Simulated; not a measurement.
# LuBW3: one candidate of a structure search, part 2 of 2

Aim: relax a trial structure of LuBW3 and see where it ends.

DFT PBE, scalar-relativistic, plane waves, PAW. The steps go on from the part before.

### 4 Full relaxation

The end of the coarse run is made exact in the group found at a tolerance of 0.06 Å and reduced to its primitive cell.

Input file input.yaml:

```yaml
crystal:
  lattice:
    - [4.3376361862, 0.0, 0.0]
    - [0.0, 4.3376361862, 0.0]
    - [0.0, 0.0, 4.3376361862]
  atoms:
    - { symbol: Lu, position: [0.0, 0.0, 0.0] }
    - { symbol: B, position: [0.5, 0.5, 0.5] }
    - { symbol: W, position: [0.0, 0.5, 0.5] }
    - { symbol: W, position: [0.5, 0.5, 0.0] }
    - { symbol: W, position: [0.5, 0.0, 0.5] }
basis:
  ecutwfc: 420
kpoints:
  mp_grid: { grid: [10, 10, 10] }
hamiltonian:
  xc: pbe
scf:
  occupations: { method: gaussian, width: 0.1 }
output:
  forces: true
  stress: true
  eigenvalues: true
  write_density: true
  write_potential: true
  elf: true
  volumetric_format: npy
relax:
  adjacent_minimum: "off"
  f_tol: 0.01
  max_steps: 80
  cell: { stress_tol: 0.05 }
```

Command:

```
> dft run input.yaml --threads 1 --pin off --max-ram 2560MiB --backend cpu --events-out ev --progress --plain --runs-dir out
```

The program printed (excerpt; [...] marks lines left out):

```text
Warning: RAYON_NUM_THREADS=1 ignored (pool sized by the plan → 1); use --threads N
[...]
Pseudopotentials: kind: paw
Pseudopotential: Lu, paw, valence charge 25, recommended cutoff 420 eV (normal), Lu.paw
Pseudopotential: B, paw, valence charge 3, recommended cutoff 420 eV (normal), B.paw
Pseudopotential: W, paw, valence charge 14, recommended cutoff 420 eV (normal), W.paw
Functional definition: PBE
[...]
Crystal: 5 atoms, lattice volume = 81.613 Å³
Basis set: ecut = 420 eV, 1575 PW (Γ), exchange–correlation on 60×60×60 points (8 copies of the dense FFT grid, shifted against one another)
Bands: 42, of which v1, the nominal top of the filled ones, is band 35 counted from 1 (34 counted from 0)
Symmetry: 48 space group operations
Space group: Pm-3m (ITA 221), of the structure as read, at distance tolerance 4.3e-5 Å
k-points: 56 of 1000
[...]
  atom   5  W      0.00000000     0.00000000    -0.00000000
[...]
--- Stress (GPa, compression-positive) ---
       -0.005444      -0.000000       0.000000
       -0.000000      -0.005444       0.000000
        0.000000       0.000000      -0.005444
  P = ⅓ Tr σ = -0.0054 GPa (-0.054 kbar)
--- Band table (eV; the first three rows and the last of 56) ---
[...]
--- Relaxed structure (3 steps of the walk, 2 accepted, 1 SCFs on fresh bases) ---
  F+E_penalty+E_count = -46041.32277866 eV   max|allowed force component| = 7.100e-30 eV/Å   (the final SCF, on the basis selected at the relaxed cell)
  cell:  # Å, volume = 81.3235 Å³
    - [4.332500930630869, 0.0, -1.2839532962581572e-34]
    - [0.0, 4.332500930630869, 0.0]
    - [1.2839532962581572e-34, 0.0, 4.332500930630869]
  atoms:
    - { symbol: Lu, position: [-4.845836778968417e-47, -1.8844920807099393e-47, 2.0190986579035068e-47] }
    - { symbol: B, position: [0.5, 0.5, 0.5] }
    - { symbol: W, position: [-4.84598969586816e-47, 0.5, 0.5] }
    - { symbol: W, position: [0.5, 0.5, -2.0190064620036446e-47] }
    - { symbol: W, position: [0.5, -3.23055785264561e-47, 0.5] }
```

Run time: 56 s. Hardware: 1 thread of Arm Neoverse V2, shared host; peak memory 0.46 GiB.

Relaxation path:

| step | energy from step 1 (eV/cell) | largest force component (eV/Å) | pressure (GPa) | volume (Å³) |
| --- | --- | --- | --- | --- |
| 1 | 0.0000 | 0.0000 | -0.72 | 81.61 |
| 2 | -0.0002 | 0.0000 | 0.84 | 80.99 |
| 3 | -0.0008 | 0.0000 | 0.00 | 81.32 |
| 4 | -0.0007 | 0.0000 | -0.01 | 81.32 |

Step 1 is the start. Step 4 repeats the geometry before it on a plane-wave basis chosen anew for that cell, so its energy need not be comparable with the rows above. Step 2 was tried and not accepted.

|  | before | after | change |
| --- | --- | --- | --- |
| a (Å) | 4.338 | 4.333 | -0.1 % |
| b (Å) | 4.338 | 4.333 | -0.1 % |
| c (Å) | 4.338 | 4.333 | -0.1 % |
| volume (Å³/atom) | 16.32 | 16.26 | -0.4 % |
| shortest distance (Å) | 2.169 | 2.166 | -0.1 % |
| space group (0.01 Å) | Pm-3m | Pm-3m | same |

Forces and stress were held to the start's 48 operations: a distortion of lower symmetry was not tested.

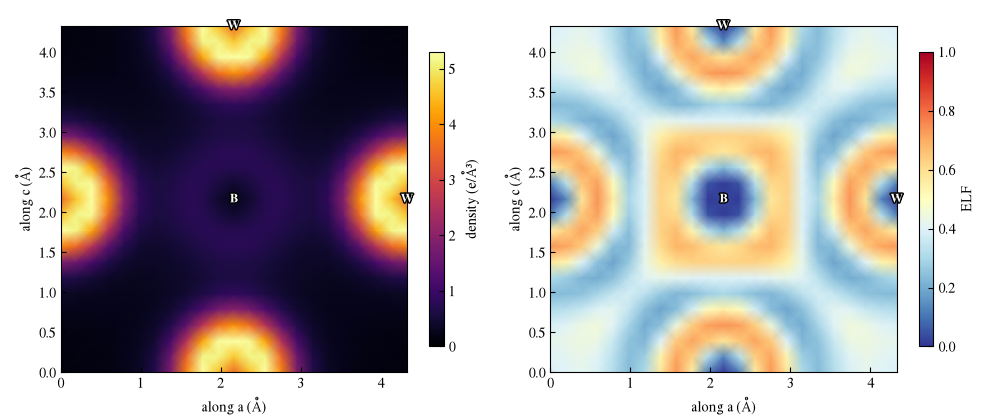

Density (left) and ELF (right) in a lattice plane of the grid's cell (edges 4.33 and 4.33 Å, at 0.500 of the third edge), which holds B and W. Only atoms in the plane are labelled. Both are smooth fields of the valence electrons: close to the nuclei they are not physical.

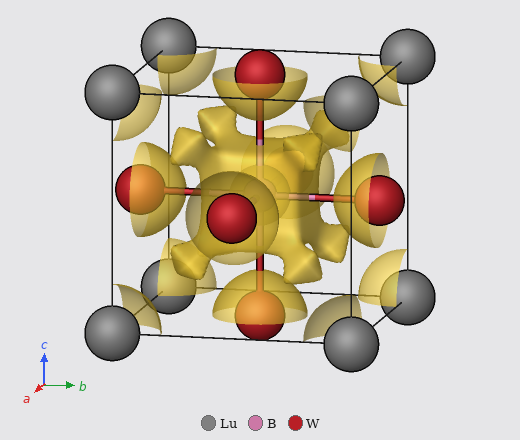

Surface of ELF = 0.50, drawn in one cell.

Maxima of ELF outside the ion cores: 0.70 beside B, off the lines to its neighbours, 0.8 Å from B; 0.56 between the atoms, 1.7 Å from B.

### 5 What came out

This closing draws on all 2 parts. Changes of volume or cell count from the first structure of part 1.

| quantity | value |
| --- | --- |
| symmetry at the end (tolerance 0.05 Å) | space group Pm-3m (No. 221) |
| conventional cell | a = 4.333 Å, b = 4.333 Å, c = 4.333 Å, α = 90.00°, β = 90.00°, γ = 90.00° |
| volume | 16.26 Å³/atom |
| energy over the elements | +0.30 eV/atom |
| gap on the mesh | none (metal) |

The space group Pm-3m (No. 221) is kept, and the volume per atom grows by 2.2 % from the first guess. With a positive formation energy it can't be a ground state. No finished test with a distortion of lower symmetry is shown, so the end may be a saddle point. The runs treat Lu, W without spin-orbit coupling.
